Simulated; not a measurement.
## IrRh3: single-point calculation

IrRh3 (I4/mmm, 4 atoms in the cell), computed with DFT, r2SCAN, plane waves, PAW, no spin polarisation.

The structure derives from a Materials Project entry. Figures and captions count atoms from 1; the log counts them from 0 in places.

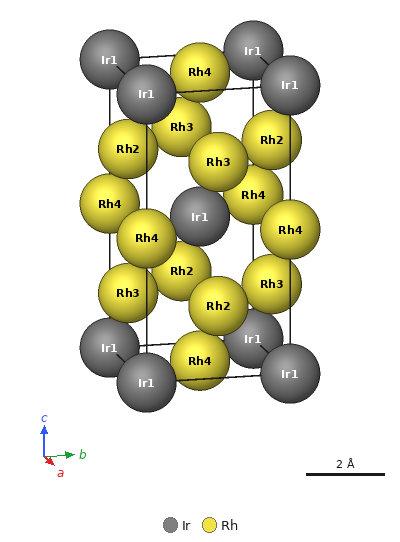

Figure 1. The structure as given in the input (spheres-only view of the cell 2 times as large as that of the calculation, set on its symmetry axes, seen slightly off an axis; atoms are numbered from 1 in the order of the input). An atom can appear more than once, as a periodic image.

## Input
```yaml
crystal:
  lattice:
    - [-1.9067780934, 1.9067780934, 3.8194866873]
    - [1.9067780934, -1.9067780934, 3.8194866873]
    - [1.9067780934, 1.9067780934, -3.8194866873]
  atoms:
    - { symbol: Ir, position: [0.0, 0.0, 0.0] }
    - { symbol: Rh, position: [0.75, 0.25, 0.5] }
    - { symbol: Rh, position: [0.25, 0.75, 0.5] }
    - { symbol: Rh, position: [0.5, 0.5, 0.0] }
basis:
  ecutwfc: 500
  ecutrho_ratio: 12
kpoints:
  mp_grid: { grid: [12, 12, 12] }
hamiltonian:
  xc: r2scan
scf:
  occupations: { method: gaussian, width: 0.05 }
output:
  forces: true
  stress: true
  write_density: true
  write_potential: true
  elf: true
  volumetric_format: npy
```

Machine: 4 threads of Arm Neoverse V2, 24 GiB of memory available, shared host.

Launch command:
```bash
dft run input.yaml --threads 4 --pin off --max-ram 9216MiB --backend cpu --events-out ev --progress --plain --runs-dir out
```

## The program's output
```
Engine: dft, aarch64-unknown-linux-gnu
Pseudopotentials: kind: paw
Pseudopotential: Ir, paw, valence charge 17, recommended cutoff 500 eV (meta_gga), Ir.paw
Pseudopotential: Rh, paw, valence charge 17, recommended cutoff 500 eV (meta_gga), Rh.paw
Functional definition: r2SCAN
  parameter k0 = 0.174
  parameter k1 = 0.065
  parameter a1 = 4.9479
  exchange = r2scan_x(k0 = k0, k1 = k1, a1 = a1)
  correlation = r2scan_c
Crystal: 4 atoms, lattice volume = 55.548 Å³
Basis set: ecut = 500 eV, 1401 PW (Γ), exchange–correlation on 240×240×240 points (64 copies of the dense FFT grid, shifted against one another)
Bands: 41, of which v1, the nominal top of the filled ones, is band 34 counted from 1 (33 counted from 0)
Symmetry: 16 space group operations
Space group: I4/mmm (ITA 139), of the structure as read, at distance tolerance 3.8e-5 Å
k-points: 163 of 1728
Non-local potential: Ir, projectors of the file, l = 0: 3, l = 1: 2, l = 2: 2, l = 3: 1
Non-local potential: Rh, projectors of the file, l = 0: 3, l = 1: 2, l = 2: 2, l = 3: 1
PAW form: soft (Blöchl's): semilocal exchange-correlation on the pseudo side does not see the compensation charge
PAW frozen core: Ir, regenerated for the run's functional (the file was generated under x = pbe(κ = 0.804, μ = 0.2195149727645171), c = pbe(β = 0.06672455060314922))
PAW frozen core: Rh, regenerated for the run's functional (the file was generated under x = pbe(κ = 0.804, μ = 0.2195149727645171), c = pbe(β = 0.06672455060314922))
PAW one-centre angular grid: Ir, 590 points (default); XC on 160 Gauss nodes
PAW one-centre angular grid: Rh, 590 points (default); XC on 160 Gauss nodes
Initial density: superposition of atomic densities (neutral atoms: chi_scale 0, normalization atom), corrected by the library's trained network
Initial wavefunctions: pseudopotential atomic-orbital guess
Functional: x = r2scan, c = r2scan; τ floored in thin density (d = 2e-4 eV/Å³)
SCF iter   1: F=—  HF=-31194.568160 eV  |F-HF|=—  |Δ(HF+E_count)|=         —  Δρ=1.42e-2  dr2=9.97e-2  dr2_τ=7.71e-2  ethr=1.77e-3  ⟨swp⟩=5.9  Hψ=23422  notcnv=0  defer=1
preconditioner: auto → Kerker (q_TF=auto, 2.822 Å⁻¹)  [metal: Δε(μ)=0.003 eV  Ē_g=6.949 eV  σ=0.050 eV  W_gap=0.03  n_scr=14 (ndim 8)  ℏωp=29.9 eV  f_vac=0.000  D(μ)=3.84/eV (n_scr^D=36)]
SCF iter   2: F=—  HF=-31194.619766 eV  |F-HF|=—  |Δ(HF+E_count)|=   5.16e-2  Δρ=8.28e-3  dr2=4.17e-2  dr2_τ=1.21e-2  ethr=1.47e-4  ⟨swp⟩=2.1  Hψ=11699  notcnv=0  defer=229
SCF iter   3: F=—  HF=-31194.617189 eV  |F-HF|=—  |Δ(HF+E_count)|=   2.58e-3  Δρ=4.91e-3  dr2=5.35e-3  dr2_τ=8.99e-4  ethr=6.13e-5  ⟨swp⟩=1.2  Hψ=6490  notcnv=0  defer=229
SCF iter   4: F=—  HF=-31194.618635 eV  |F-HF|=—  |Δ(HF+E_count)|=   1.45e-3  Δρ=2.65e-3  dr2=6.01e-3  dr2_τ=6.51e-4  ethr=7.87e-6  ⟨swp⟩=2.0  Hψ=9352  notcnv=0  defer=229
SCF iter   5: F=—  HF=-31194.618199 eV  |F-HF|=—  |Δ(HF+E_count)|=   4.36e-4  Δρ=5.79e-4  dr2=1.04e-4  dr2_τ=2.53e-5  ethr=7.87e-6  ⟨swp⟩=1.1  Hψ=6463  notcnv=0  defer=229
SCF iter   6: F=—  HF=-31194.618245 eV  |F-HF|=—  |Δ(HF+E_count)|=   4.61e-5  Δρ=2.31e-4  dr2=2.65e-5  dr2_τ=1.79e-6  ethr=1.54e-7  ⟨swp⟩=2.0  Hψ=9338  notcnv=0  defer=229
SCF iter   7: F=—  HF=-31194.618274 eV  |F-HF|=—  |Δ(HF+E_count)|=   2.91e-5  Δρ=1.36e-4  dr2=9.06e-6  dr2_τ=6.44e-7  ethr=3.90e-8  ⟨swp⟩=2.0  Hψ=9095  notcnv=0  defer=229
SCF iter   8: F=—  HF=-31194.618285 eV  |F-HF|=—  |Δ(HF+E_count)|=   1.08e-5  Δρ=2.98e-5  dr2=2.73e-7  dr2_τ=2.41e-8  ethr=1.33e-8  ⟨swp⟩=2.0  Hψ=9373  notcnv=0  defer=229
SCF iter   9: F=-31194.618286 eV  HF=-31194.618286 eV  |F-HF|=1.54e-9  |Δ(HF+E_count)|=   5.61e-7  Δρ=4.37e-6  dr2=8.94e-9  dr2_τ=6.24e-10  ethr=1.47e-10  ⟨swp⟩=13.0  Hψ=45492  notcnv=0
SCF 1 converged in 9 iterations: F = -31194.618286 eV  dr2 = 8.94e-9
  greatest PAW one-centre occupation: 1.000 electrons in one spin orbital (limit 2), on the Ir atom at site 0 (counted from 0), in its partial waves of l = 0
```

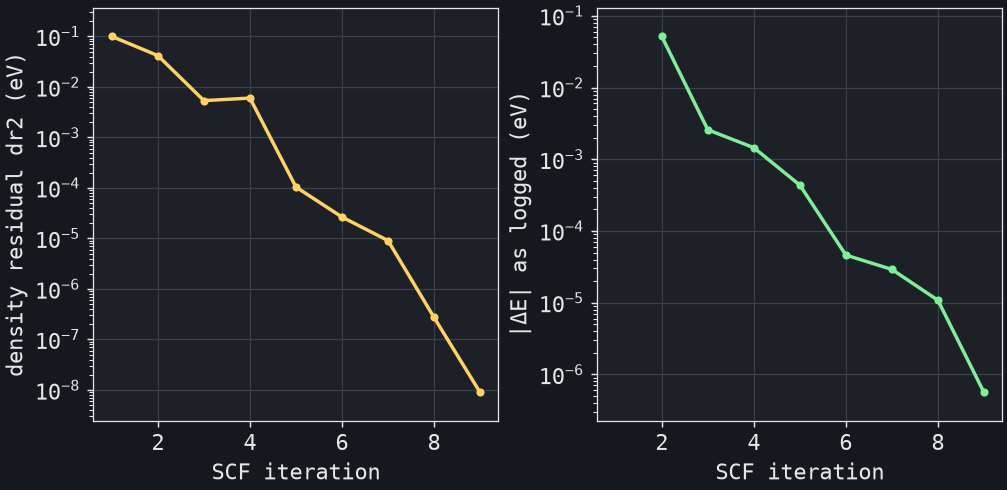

Figure 2. Convergence of the self-consistent field: density residual dr2 and size of the energy change against the SCF iteration. The residual falls almost steadily, with no more than small rises.

```
SCF converged after 9 iterations
Free energy (F): -31194.618286 eV
Harris-Foulkes:  -31194.618286 eV  (|F-HF|=1.54e-9)
Internal energy: -31194.613631 eV  (E = F + TS)
E sigma→0 (E₀):  -31194.615959 eV
Entropy (-TS):   -0.004655 eV (-1.164 meV/atom)
Fermi energy:    22.954873 eV
--- Per-component energies (eV) ---
  E_band       = -412.592246
  E_kinetic    = 2342.068084
  E_local      = -5772.308200  (includes V_loc(G=0)·N_el)
  E_nonlocal   = 1139.664446
  E_hartree    = 2066.373388
  E_xc         = -905.738664
  E_vxc        = -1275.740465  (∫ρ·V_xc dr)
  E_paw        = -20062.076158  (= ΣΔE_a)
  E_vpaw       = -1063.485797  (= ΣTr[D̂ρ^β])
  E_aug_tail   = -0.000031  (compensation charges beyond the density's cutoff)
  E_vtau       = 84.457657  (kinetic-family band-sum trace: ∫τ·v_τ [+ j·A + Jᵃ·Aᵃ] dr)
  E_ewald      = -10001.169724
  E_core_change = -1.426772  (= ΣΔE_core)
  E_smearing   = -0.004655  (= −TS)
  E_closure    = 0.000000  (closes the sum)
  Σ components = -31194.618286   (vs F -31194.618286, Δ=0.00e0)
--- Forces (eV/Å), atoms counted from 1 ---
  atom   1  Ir    -0.00000000     0.00000000     0.00000000
  atom   2  Rh     0.00000000     0.00000000     0.00000000
  atom   3  Rh     0.00000000     0.00000000     0.00000000
  atom   4  Rh    -0.00000000     0.00000000     0.00000000
  max |Σ_I F_I| component: 1.30e-18 eV/Å
--- Stress (GPa, compression-positive) ---
       -1.390534      -0.000000       0.000000
       -0.000000      -1.390534      -0.000000
       -0.000000       0.000000      -1.851440
  P = ⅓ Tr σ = -1.5442 GPa (-15.442 kbar)
--- Band table (eV; the first three rows and the last of 163) ---
  k-point 0: bands = ["-71.5875", "-58.2448", "-58.1477", "-58.0593", "-27.8693", "-27.8466", "-27.8466", "-25.4709", "-25.4485", "-25.4485", "-25.2462", "-25.2394", "-25.2394", "-25.0157", "-25.0157", "-24.9618", "13.8906", "16.0781", "16.4704", "17.3302", "17.6288", "18.7215", "18.7215", "18.8455", "18.8455", "19.6118", "19.6499", "19.6499", "21.4957", "21.6251", "21.8394", "21.8605", "23.5582", "23.8452", "24.1211", "24.1211", "24.4402", "26.0091", "32.5286", "32.5286", "33.1707"]
  k-point 1: bands = ["-71.5875", "-58.2413", "-58.1503", "-58.0602", "-27.8686", "-27.8487", "-27.8435", "-25.4979", "-25.4228", "-25.4188", "-25.2872", "-25.2477", "-25.1985", "-25.0404", "-25.0143", "-24.9656", "14.0888", "16.2124", "16.6098", "17.4567", "17.7373", "18.5307", "18.6321", "18.8609", "18.9759", "19.5545", "19.7117", "19.7150", "21.4987", "21.6357", "21.7441", "21.8709", "23.1661", "23.3510", "23.6317", "24.0494", "24.1418", "27.1424", "31.4973", "31.7935", "32.2572"]
  k-point 2: bands = ["-71.5874", "-58.2316", "-58.1575", "-58.0627", "-27.8669", "-27.8545", "-27.8377", "-25.5279", "-25.3804", "-25.3520", "-25.3281", "-25.2730", "-25.1573", "-25.1010", "-25.0109", "-24.9769", "14.6485", "16.5303", "17.0627", "17.8151", "18.0440", "18.0505", "18.1037", "19.1448", "19.3647", "19.4434", "19.9172", "19.9442", "21.2917", "21.4288", "21.4963", "21.8309", "21.9400", "22.8254", "23.3023", "23.6637", "23.8283", "28.9786", "30.2626", "30.5515", "30.8517"]
  k-point 162: bands = ["-71.5874", "-58.2269", "-58.1479", "-58.0777", "-27.8549", "-27.8549", "-27.8411", "-25.4923", "-25.4923", "-25.3305", "-25.2379", "-25.1477", "-25.1080", "-25.1080", "-25.0913", "-25.0913", "15.8972", "15.9866", "16.3130", "16.4729", "16.4729", "17.0123", "17.6872", "18.0130", "20.6103", "20.7279", "21.3014", "21.3014", "21.4905", "21.4905", "22.4776", "22.7798", "23.4628", "23.6827", "23.8416", "24.1349", "24.1349", "24.4295", "26.0412", "26.0412", "34.8751"]
```

## File rho_z.tsv
```
# z_ang	rho[e/angstrom^3]
# format = dft-planar-average/11
# lattice	-1.906778093	1.906778093	3.819486687
# lattice	1.906778093	-1.906778093	3.819486687
# lattice	1.906778093	1.906778093	-3.819486687
# sites	4
# site	77	0.000000000	0.000000000	0.000000000
# site	45	-0.000000000	1.906778093	1.909743344
# site	45	1.906778093	-0.000000000	1.909743344
# site	45	0.000000000	0.000000000	3.819486687
0.000000	1.545390e0
0.077925	1.539156e0
0.155849	1.520502e0
0.233774	1.489664e0
0.311698	1.447188e0
0.389623	1.394012e0
0.467548	1.331612e0
0.545472	1.262091e0
0.623397	1.188024e0
0.701322	1.112368e0
0.779246	1.038723e0
0.857171	9.713438e-1
0.935095	9.144333e-1
1.013020	8.713320e-1
1.090945	8.443733e-1
1.168869	8.350824e-1
1.246794	8.441217e-1
1.324718	8.711684e-1
1.402643	9.150248e-1
1.480568	9.736832e-1
1.558492	1.044205e0
1.636417	1.122860e0
1.714342	1.205698e0
1.792266	1.289018e0
1.870191	1.369393e0
1.948115	1.443568e0
2.026040	1.508547e0
2.103965	1.561778e0
2.181889	1.601247e0
2.259814	1.625505e0
2.337738	1.633687e0
2.415663	1.625505e0
2.493588	1.601247e0
2.571512	1.561778e0
2.649437	1.508547e0
2.727362	1.443568e0
2.805286	1.369393e0
2.883211	1.289018e0
2.961135	1.205698e0
3.039060	1.122860e0
3.116985	1.044205e0
3.194909	9.736832e-1
3.272834	9.150248e-1
3.350758	8.711684e-1
3.428683	8.441217e-1
3.506608	8.350824e-1
3.584532	8.443733e-1
3.662457	8.713320e-1
3.740381	9.144333e-1
3.818306	9.713438e-1
3.896231	1.038723e0
3.974155	1.112368e0
4.052080	1.188024e0
4.130005	1.262091e0
4.207929	1.331612e0
4.285854	1.394012e0
4.363778	1.447188e0
4.441703	1.489664e0
4.519628	1.520502e0
4.597552	1.539156e0
```

## File v_z.tsv
```
# z_ang	v_es[eV]	v_tot[eV]
# format = dft-planar-average/11
# xc	r2scan
# density_cutoff_ev	6000
# datasets	Ir=:simpson_from_first_knot:soft:shift=0	Rh=:simpson_from_first_knot:soft:shift=0
# lattice	-1.906778093	1.906778093	3.819486687
# lattice	1.906778093	-1.906778093	3.819486687
# lattice	1.906778093	1.906778093	-3.819486687
# sites	4
# site	77	0.000000000	0.000000000	0.000000000
# site	45	-0.000000000	1.906778093	1.909743344
# site	45	1.906778093	-0.000000000	1.909743344
# site	45	0.000000000	0.000000000	3.819486687
0.000000	8.005266e0	-7.847473e0
0.077925	8.048274e0	-7.724907e0
0.155849	8.176116e0	-7.427522e0
0.233774	8.385288e0	-7.095171e0
0.311698	8.670127e0	-6.790992e0
0.389623	9.022966e0	-6.445265e0
0.467548	9.433305e0	-5.972243e0
0.545472	9.884200e0	-5.399710e0
0.623397	1.035189e1	-4.820692e0
0.701322	1.080986e1	-4.270922e0
0.779246	1.123280e1	-3.740500e0
0.857171	1.159909e1	-3.258149e0
0.935095	1.189188e1	-2.874340e0
1.013020	1.209911e1	-2.599316e0
1.090945	1.221303e1	-2.428043e0
1.168869	1.222971e1	-2.380930e0
1.246794	1.214845e1	-2.467741e0
1.324718	1.197165e1	-2.665948e0
1.402643	1.170479e1	-2.968361e0
1.480568	1.135674e1	-3.387888e0
1.558492	1.094024e1	-3.900643e0
1.636417	1.047218e1	-4.457907e0
1.714342	9.973625e0	-5.050462e0
1.792266	9.468874e0	-5.677501e0
1.870191	8.983482e0	-6.272254e0
1.948115	8.541150e0	-6.756416e0
2.026040	8.160420e0	-7.148331e0
2.103965	7.853873e0	-7.520685e0
2.181889	7.629744e0	-7.872187e0
2.259814	7.493188e0	-8.124215e0
2.337738	7.447304e0	-8.213715e0
2.415663	7.493188e0	-8.124215e0
2.493588	7.629744e0	-7.872187e0
2.571512	7.853873e0	-7.520685e0
2.649437	8.160420e0	-7.148331e0
2.727362	8.541150e0	-6.756416e0
2.805286	8.983482e0	-6.272254e0
2.883211	9.468874e0	-5.677501e0
2.961135	9.973625e0	-5.050462e0
3.039060	1.047218e1	-4.457907e0
3.116985	1.094024e1	-3.900643e0
3.194909	1.135674e1	-3.387888e0
3.272834	1.170479e1	-2.968361e0
3.350758	1.197165e1	-2.665948e0
3.428683	1.214845e1	-2.467741e0
3.506608	1.222971e1	-2.380930e0
3.584532	1.221303e1	-2.428043e0
3.662457	1.209911e1	-2.599316e0
3.740381	1.189188e1	-2.874340e0
3.818306	1.159909e1	-3.258149e0
3.896231	1.123280e1	-3.740500e0
3.974155	1.080986e1	-4.270922e0
4.052080	1.035189e1	-4.820692e0
4.130005	9.884200e0	-5.399710e0
4.207929	9.433305e0	-5.972243e0
4.285854	9.022966e0	-6.445265e0
4.363778	8.670127e0	-6.790992e0
4.441703	8.385288e0	-7.095171e0
4.519628	8.176116e0	-7.427522e0
4.597552	8.048274e0	-7.724907e0
```

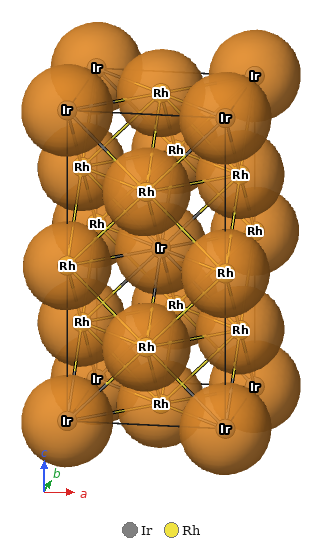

Figure 3. Isosurface of the valence electron density at 0.6 e/Å³ (orange), seen slightly off an axis. Sticks mark near contacts. The outline is the cell set on symmetry axes. At this value the density breaks into separate islands; it holds about 80 % of the electrons treated as valence (semicore included). It is pinched off along the Ir–Rh (2.70 Å) and Rh–Rh (2.70 Å) contacts. On the grid the lowest density along these lines, outside the cores, is 0.41 e/Å³ (Ir–Rh, 2.70 Å) and 0.37 e/Å³ (Rh–Rh, 2.70 Å). Core electrons are frozen (PAW), so the fields are smoothed inside the atomic spheres.

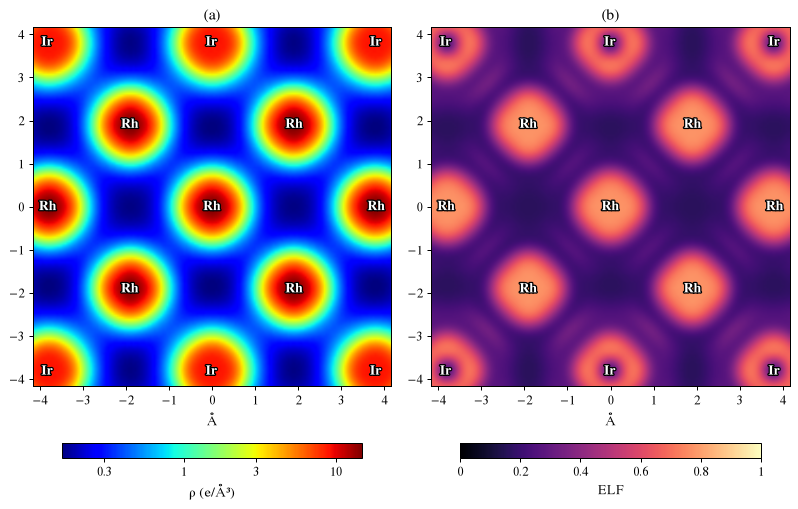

Figure 4. (a) valence electron density; (b) electron localisation function on the (100) plane of the conventional cell. Ir–Rh (2.70 Å): the density is about 0.41 e/Å³ at the midpoint; the ELF is about 0.35 at the midpoint; no localised pair between them. Rh–Rh (2.70 Å): ρ at the midpoint is about 0.35 e/Å³; the ELF is about 0.25 at the midpoint (no shared electron pair). Away from the nuclei the density in this plane falls to 0.16 e/Å³ at its lowest. The strong features right at Ir and Rh lie inside the PAW spheres (semicore, d or f shells) and say nothing about bonding.

## Results in brief

| quantity | value |
| --- | --- |
| outcome | converged |
| space group (tolerance 0.01 Å) | I4/mmm (139) |
| electrons treated | 68 |
| free energy | −31194.6183 eV |
| Fermi energy | 22.955 eV |
| pressure | −1.54 GPa |
| largest force (length of the vector) | under 0.001 eV/Å |
| wall time | 17 s (CPU time 68 s) |
| peak memory | 1.7 GiB |

## Remarks

Settings chosen away from the usual ones: basis.ecutrho_ratio = 12. Spin–orbit coupling is left out, which matters for Ir.
